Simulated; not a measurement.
# The interstitial Cu_i (void) in BP (F-43m) at charge +2, part 2 of 2

One charge state (+2) of a interstitial in BP (F-43m), run in a cell of 54 host atoms with 1 Cu put in.

Plane-wave PAW DFT, r2SCAN; relaxation and single points of a defect supercell at fixed charge in a uniform background.

So far: Starting point; Relaxation, r2SCAN.

## Step 2: Relaxation, r2SCAN (continued)

Level of this step: plane-wave PAW DFT, r2SCAN; relaxation of all atoms of a defect supercell at fixed charge in a uniform background; PAW set soft_1.

Relaxation path:

```
step  energy less that of the first step (eV)  largest force component (eV/Å)
   1                                   0.0000                          4.8017
   2                                  -1.9993                          2.2362
   3                                  -2.5665                          0.1013
   4                                  -2.5575                          0.1937
   5                                  -2.5716                          0.0485
   6                                  -2.5718                          0.0341
   7                                  -2.5705                          0.0464
   8                                  -2.5721                          0.0098
```

Relaxation steps 4, 7 were tried and not accepted.

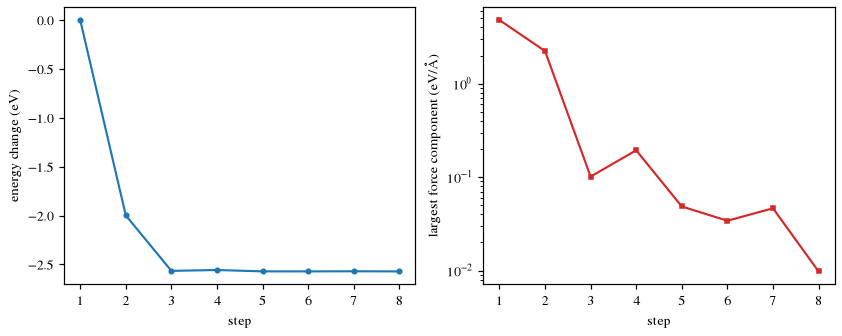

Energy and largest force along the relaxation.

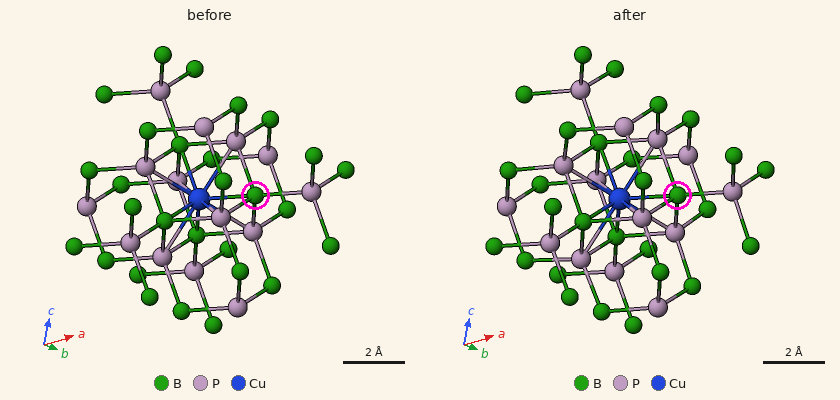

Before and after: the atoms that start within 5 Å of the centre. B5, which moves most, is ringed if it is among them.

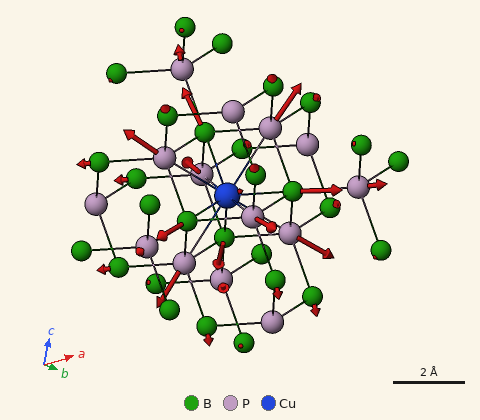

Displacements in the relaxation from the typed sites near the centre, exaggerated, the mean shift taken out; the longest in the cell stands for 0.09 Å.

The atoms that moved most (Å, from the sites as typed, ahead of the random displacement, the mean shift of all atoms taken out):

```
atom      dx      dy      dz  length
  B5  -0.056   0.048   0.049   0.088
 P54  -0.002   0.088   0.002   0.088
 P40  -0.003   0.003   0.088   0.088
 P52  -0.086   0.007   0.007   0.087
 P24   0.086   0.000  -0.001   0.086
 P36   0.006   0.004  -0.085   0.085
 P22   0.005  -0.084   0.004   0.084
 B37   0.048   0.041  -0.054   0.084
```

The largest force component ends at 0.0098 eV/Å, within the tolerance of 0.02 eV/Å. The energy fell by 2.57 eV, counted from the randomly displaced start.

Neighbours of Cu55 at the end:

```
atom  distance (Å)
  B5         2.041
 B37         2.048
 B47         2.049
 B41         2.052
 P54         2.347
 P40         2.349
 P52         2.352
 P24         2.357
 P36         2.360
 P22         2.362
```

## Step 3: Single point on the relaxed structure

This run also reports how far each state near the gap is spread, and the spin density at the nuclei.

The input, qp2_M1.point/input.yaml:

```yaml
crystal:
  checkpoint: "../qp2_M1.relax.run"
  host: checkpoint
total_charge: 2
basis:
  ecutwfc: 500
  xc_grid: 2
hamiltonian:
  xc: r2scan
  pseudopotentials: { kind: paw, paw: { folder: soft_1 } }
kpoints:
  mp_grid: { grid: [2, 2, 2], shift: [0.5, 0.5, 0.5] }
magnetization:
  spin_polarized: true
  initial_magnetization: 1
  spin_locking: { lock_magnetization: hard }
scf:
  occupations: { method: fixed }
  max_iter: 100
output:
  forces: true
  eigenvalues: true
  charged_corrections:
    epsilon: 9.31
    static_epsilon: 9.42
    defect_position: [0.75, 0.083333, 0.75]
  eigenstates: { localisation: true }
  populations: true
  efg: {}
checkpoint:
  read: "../qp2_M1.relax.run"
  write: "../qp2_M1.point.run"
  compress: false
  write_wavefunctions: false
  write_every: 100000
```

Run with:

```console
> dft run input.yaml --threads 4 --pin off --max-ram 7536MiB --backend cpu --events-out ev --progress --plain --runs-dir out
```

Numbers of over 12 decimals in the logs are rounded to 6 here.

The log of the run:

```text
[...]
crystal.checkpoint: the structure is that of <dir>, a `relax` run, at its step 8: its result, under r2scan at a charge of 2 e; 55 atoms read, 0 with a starting moment; crystal.structure_sha256 for this input is
[...]
Crystal: 55 atoms, lattice volume = 630.129 Å³
Basis set: ecut = 500 eV, 16049 PW (Γ), exchange–correlation on 144×144×144 points (8 copies of the dense FFT grid, shifted against one another)
Bands: 172, of which v1, the nominal top of the filled ones, is band 117 counted from 1 (116 counted from 0)
Symmetry: 1 space group operations
[...]
k-points: 4 of 8 (time reversal used)
[...]
Stability of the state it starts from, as read at its close in the collinear treatment: not read, because the mixer in use, unlike msr1, does not test its closes by its own steps (another_mixer); its run was given moments
Starting moments: Σ|m| = 1 μB on 55 of 55 sites; this step starts from the density that it was given
[...]
SCF iter   1: F=—  HF=-31397.466147 eV  |F-HF|=—  |Δ(HF+E_count)|=         —  Δρ=2.13e-7 (↑2.13e-7 ↓1.95e-7)  dr2=9.65e-10  dr2_τ=3.54e-12  dr2_m=6.48e-12  M=1.000 μB ∫|m|=1.080 μB  β_m=1.20  ethr=1.33e-12  ⟨swp⟩=3.0  Hψ=3242  notcnv=0
[...]
SCF iter   2: F=-31397.466147 eV  HF=-31397.466147 eV  |F-HF|=1.93e-10  |Δ(HF+E_count)|=  1.78e-10  Δρ=1.55e-7 (↑1.55e-7 ↓1.54e-7)  dr2=5.84e-10  dr2_τ=1.95e-12  dr2_m=2.42e-13  M=1.000 μB ∫|m|=1.080 μB  ethr=1.00e-12  ⟨swp⟩=1.0  Hψ=1408  notcnv=0
SCF 1 converged in 2 iterations: F = -31397.466147 eV  dr2 = 5.84e-10
[...]
this state was not tested for a lower state beside it, because the mixer in use, unlike msr1, does not test its closes by its own steps (another_mixer; see scf.mixing.algorithm and scf.lower_state_search)
SCF converged after 2 iterations
Magnetization: 1.0000 μB (117.0000 up, 116.0000 down)
Absolute magnetization: 1.0816 μB (∫|ρ↑−ρ↓|, with the PAW one-centre terms)
[...]
Per-site moments (μB) at R_I (Å): [(0.012768, 0.797831), (0.00842113, 0.807001), (0.012622, 0.800629), [... 52 left out ...]
Free energy (F): -31397.466147 eV
[...]
Internal energy: -31397.466147 eV  (E = F + TS)
E sigma→0 (E₀):  -31397.466147 eV
Fermi energy:    9.431148 (↑ 9.404791, ↓ 9.431148) eV
[...]
--- Forces (eV/Å), atoms counted from 1 ---
  atom   1  B      0.00024660     0.00134992     0.00021780
  atom   2  P     -0.00095725    -0.00092950     0.00089534
  [... 2 atoms left out ...]
  atom   5  B      0.00490879     0.00153203    -0.00146908
  [... 16 atoms left out ...]
  atom  22  P     -0.00037000    -0.00259649     0.00035691
  [... 1 atom left out ...]
  atom  24  P     -0.00290643     0.00032805     0.00090581
  [... 11 atoms left out ...]
  atom  36  P      0.00151461     0.00241744    -0.00412956
  atom  37  B      0.00003399     0.00251143     0.00424641
  [... 3 atoms left out ...]
  atom  41  B     -0.00298062    -0.00279899    -0.00131234
  [... 5 atoms left out ...]
  atom  47  B      0.00177389     0.00493972     0.00212048
  [... 4 atoms left out ...]
  atom  52  P     -0.00211259     0.00163186     0.00044094
  [... 1 atom left out ...]
  atom  54  P      0.00162773    -0.00396734     0.00092790
  atom  55  Cu    -0.00633260    -0.00981617    -0.00886467
  max |Σ_I F_I| component: 3.25e-3 eV/Å
--- PAW observables at the nuclei: V_zz in 10²¹ V/m², potentials from the cell's mean, atoms counted from 1 ---
  [... 8 lines on atoms farther from the defect left out ...]
  atom   5  B  V_zz =    -0.356065   η = 0.1182   by run symmetry: allowed
            electrostatic potential = -325.581047 V   contact ρ = 484.982824 e/Å³   contact ρ_s (e/Å³): all electrons +0.006777, valence +0.021719
  [... 32 lines on atoms farther from the defect left out ...]
  atom  22  P  V_zz =    -2.750522   η = 0.6806   by run symmetry: allowed
[...]
atom  24  P  V_zz =    -2.993864   η = 0.6033   by run symmetry: allowed
[...]
atom  36  P  V_zz =    -2.795804   η = 0.6780   by run symmetry: allowed
[...]
atom  37  B  V_zz =    -0.407379   η = 0.3165   by run symmetry: allowed
[...]
atom  41  B  V_zz =    -0.478319   η = 0.1932   by run symmetry: allowed
[...]
atom  47  B  V_zz =    -0.414624   η = 0.3204   by run symmetry: allowed
[...]
atom  52  P  V_zz =    -3.044634   η = 0.6692   by run symmetry: allowed
[...]
atom  54  P  V_zz =    -3.196651   η = 0.4277   by run symmetry: allowed
[...]
atom  55  Cu V_zz =    +0.335437   η = 0.0231   by run symmetry: allowed
[...]
--- Charged-cell corrections in eV (Makov–Payne, q = +2.000 e, ε = 9.310 of the electrons, 9.420 with the ions) ---
[...]
E_corr1          = +1.042146  (monopole, q²α_M/2εL)
  F Makov-Payne    = n/a  (the rows are of the electrons' constant alone; dft place-levels tells what screens the charge)
[...]
--- Band table (eV; the first three rows and the last of 8) ---
[...]
[... further k-points left out ...]
--- Löwdin populations: 55 sites ---
  site symbol       q [e]    m [muB]
     0      B      3.6146     0.0207
     1      P      4.2626     0.0132
  [... 2 atoms left out ...]
     4      B      3.6663     0.0257
  [... 16 atoms left out ...]
    21      P      4.3241     0.0133
  [... 1 atom left out ...]
    23      P      4.3268     0.0139
  [... 11 atoms left out ...]
    35      P      4.3246     0.0133
    36      B      3.6658     0.0269
  [... 3 atoms left out ...]
    40      B      3.6600     0.0392
  [... 5 atoms left out ...]
    46      B      3.6657     0.0271
  [... 4 atoms left out ...]
    51      P      4.3272     0.0136
  [... 1 atom left out ...]
    53      P      4.3289     0.0170
    54     Cu     18.0077     0.0362
  spilling = 0.008062 (of n_electrons = 233.000000)
```

Elapsed: 56 s, on 4 threads of Arm Neoverse V1, shared host; peak memory 3.1 GiB; 3.6 min of CPU time.

States next to the filling edge at the first k-point, on the run's own zero (eigenstates.tsv). The participation number counts the atoms that a state is spread over, of 55; bands count from 0.

| spin | band | energy (eV) | occupation | participation | largest share on | share |
| --- | --- | --- | --- | --- | --- | --- |
| down | 110 | 8.358 | 1.00 | 36.4 | Cu55 | 0.08 |
| down | 111 | 8.385 | 1.00 | 34.7 | Cu55 | 0.09 |
| down | 112 | 8.591 | 1.00 | 53.0 | Cu55 | 0.03 |
| down | 113 | 8.617 | 1.00 | 27.6 | Cu55 | 0.13 |
| down | 114 | 8.646 | 1.00 | 29.8 | Cu55 | 0.12 |
| down | 115 | 9.431 | 1.00 | 53.9 | B5 | 0.02 |
| down | 116 | 9.486 | 0.00 | 53.8 | B47 | 0.02 |
| down | 117 | 11.352 | 0.00 | 49.4 | Cu55 | 0.05 |
| down | 118 | 11.463 | 0.00 | 54.1 | P24 | 0.02 |
| down | 119 | 11.463 | 0.00 | 54.1 | P26 | 0.02 |
| down | 120 | 11.787 | 0.00 | 50.5 | P24 | 0.03 |
| up | 111 | 8.317 | 1.00 | 34.8 | Cu55 | 0.09 |
| up | 112 | 8.559 | 1.00 | 29.3 | Cu55 | 0.12 |
| up | 113 | 8.569 | 1.00 | 30.4 | Cu55 | 0.11 |
| up | 114 | 8.577 | 1.00 | 53.1 | Cu55 | 0.03 |
| up | 115 | 9.380 | 1.00 | 54.0 | B5 | 0.02 |
| up | 116 | 9.405 | 1.00 | 53.9 | B47 | 0.02 |
| up | 117 | 11.334 | 0.00 | 49.4 | Cu55 | 0.05 |
| up | 118 | 11.439 | 0.00 | 54.1 | P24 | 0.02 |
| up | 119 | 11.446 | 0.00 | 54.1 | P26 | 0.02 |
| up | 120 | 11.766 | 0.00 | 51.7 | B5 | 0.03 |
| up | 121 | 11.772 | 0.00 | 49.8 | P34 | 0.03 |

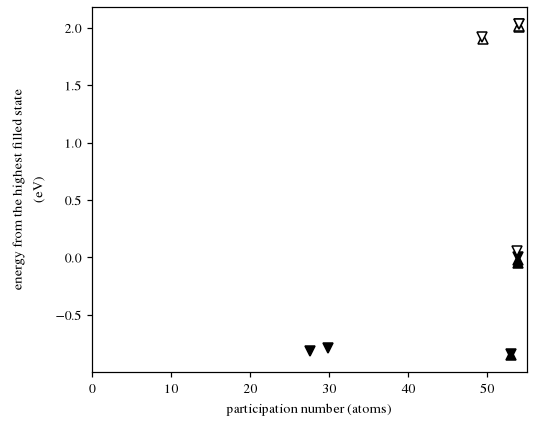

States next to the filling edge at the first k-point: energy against spread. Filled marks are occupied, open marks empty; triangles up and down are the spins.

Valence electrons by atom (Löwdin), nearest atoms first, with the excess over far atoms of the same element, which can also hold differences between inequivalent host sites (the log counts sites from 0):

| atom | distance from the centre (Å) | electrons | excess |
| --- | --- | --- | --- |
| Cu55 | 0.02 | 18.008 | - |
| B41 | 2.04 | 3.660 | 0.048 |
| B37 | 2.05 | 3.666 | 0.054 |
| B47 | 2.05 | 3.666 | 0.054 |
| B5 | 2.05 | 3.666 | 0.054 |
| P36 | 2.35 | 4.325 | 0.068 |
| P52 | 2.35 | 4.327 | 0.070 |
| P22 | 2.35 | 4.324 | 0.067 |

The largest moments in the atoms' spheres: Cu55 0.05, B41 0.02, B47 0.01, B37 0.01, B5 0.01, B21 0.01 μB.

Contact couplings A = (2/3) μ0 ge μB gN μN ρs / (2S h), for each element's most abundant magnetic isotope:

```csv
atom,isotope,distance from the centre (Å),contact spin density (e/Å³),A (MHz)
Cu55,63Cu,0.02,-0.157,-27.6
P54,31P,2.36,0.0164,4.4
B41,11B,2.04,0.0197,4.2
P40,31P,2.36,0.0142,3.8
P34,31P,3.94,-0.0110,-3.0
B47,11B,2.05,0.00942,2.0
B37,11B,2.05,0.00905,1.9
P26,31P,5.07,0.00613,1.6
P10,31P,5.07,0.00557,1.5
P14,31P,5.07,0.00543,1.5
```

From the caveats of place-levels on the r2SCAN run of this state at a 2×2×2 shifted mesh, each cut to its opening words:

- charge +2 (1 μB): it parts from the run at its places by a charge that spreads by about 3 Å along one vector (1.4 Å or more is wide), by its potential at epsilon 9.31, taken for [...]
- charge +2 (1 μB): a band-filling correction moves a carrier to the host's band edge, which changes its energy by -0.868 eV
- charge +2 (1 μB): filled levels lie above empty ones at the fixed electron count
- charge +2 (1 μB): flagged: stability check not made

## Step 4: Outcome

| Quantity | Value |
| --- | --- |
| charge | +2 |
| total moment | 1.00 μB, locked in the input |
| energy gained in the first finished relaxation of this state as set up | 2.57 eV, from the start as set up |
| largest displacement from the places given at the start | 0.09 Å |
| neighbours of Cu55 | B 2.04, B 2.05, B 2.05, B 2.05, P 2.35, P 2.35, P 2.35, P 2.36, P 2.36, P 2.36 Å |
| states at the filling edge | highest filled above lowest empty |
| largest moment in an atom's sphere | 0.05 μB on Cu55 |

In words: At charge +2 the cell relaxes by 2.57 eV from its start (a figure that depends in part on that start) in its first finished relaxation; after the last one (r2SCAN) atoms stand up to 0.09 Å from the places given at the start. place-levels (r2SCAN) holds charge +2 at 1 μB, and puts (+2/+1) at -0.03 eV (with band filling) above the valence top, with a gap of 1.41 eV. The energy fell by 2.572 eV from the randomly displaced start; against the sites as typed, B5 ends farthest off, by 0.09 Å, once the mean shift is taken out. Against a neutral run at the same places, place-levels reads the difference in charge as wide (2.95 Å where it is widest against the cell, wide from 1.36 Å); the carrier so read can be that of either run. Under r2SCAN at a 2×2×2 shifted mesh, the highest filled level lies above the lowest empty one, over k-points or spin channels, which fixed occupations don't describe. Under r2SCAN at a 2×2×2 shifted mesh, the place-levels run that reads this state adds a band-filling term of -0.87 eV, which it does where it finds carriers beyond a band edge of the host. Under r2SCAN the spin or a carrier reads as spread out; as far as it is, those hyperfine couplings shrink as the cell grows and aren't those of a centre alone. What this leaves open: r2SCAN makes the gap too small and tends to spread out bound carriers.

[Logs are printed without paths, hosts, clocks, repeated set-up lines and the standing remarks that a program may print on its own settings, such as how far it seeks lower states.]

[Hosts, paths, dates, database ids (printed as entryN), source tags and the programs' standing remarks are cut or masked in the printed files.]

[A defect's name tells the site on which it was built; relaxed atoms can leave that site.]

[For some hosts the program warned that the k-mesh of the response run may be too coarse for force constants and the static dielectric constant; such warnings are not shown here.]
